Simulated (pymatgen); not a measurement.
# Two forms of K₂MoS₂O₂ told apart by their powder lines

K₂MoS₂O₂ is shown here in two structures: monoclinic C2/c with a = 11.545 Å, b = 7.170 Å, c = 10.052 Å and β = 122.6°, and monoclinic P2₁/c with a = 6.687 Å, b = 8.402 Å, c = 13.918 Å and β = 114.7°; both cells were computed by DFT. Both X-ray powder patterns were calculated from the crystal structure from 2° to 14° for X-rays of 0.7749 Å (kinematic theory, neutral, spherical atoms, the atoms at rest). Lines under 1 % of the strongest are left out.

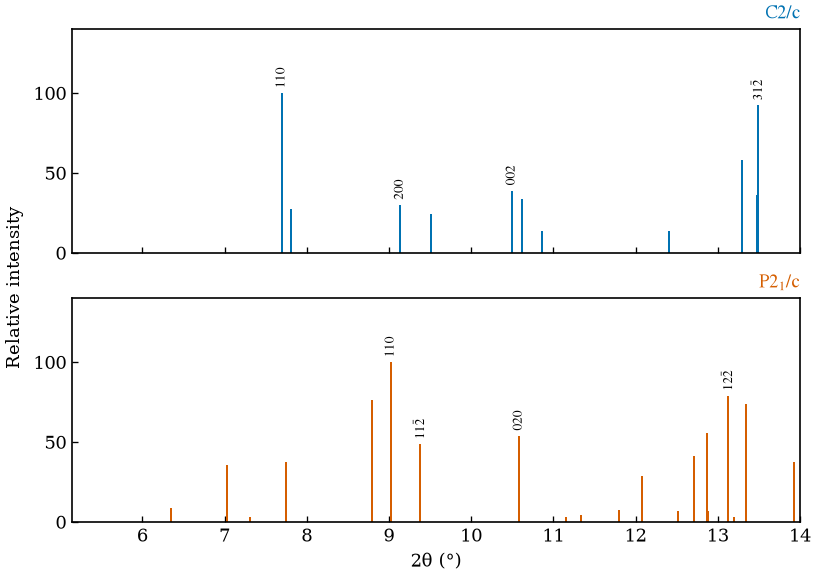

A line at 7.03° (35 %) points to P2₁/c: C2/c has none within 0.6° of it. The C2/c form takes 25.0 Å³ an atom, the P2₁/c form 25.4 Å³. The simulation doesn't tell which of the two is stable.

Measured cost of the runs behind these results (pymatgen, X-ray powder pattern, K2MoS2O2): 2 runs, 1.4 to 2.1 s each, on 1 thread of Arm Neoverse V1, shared host.
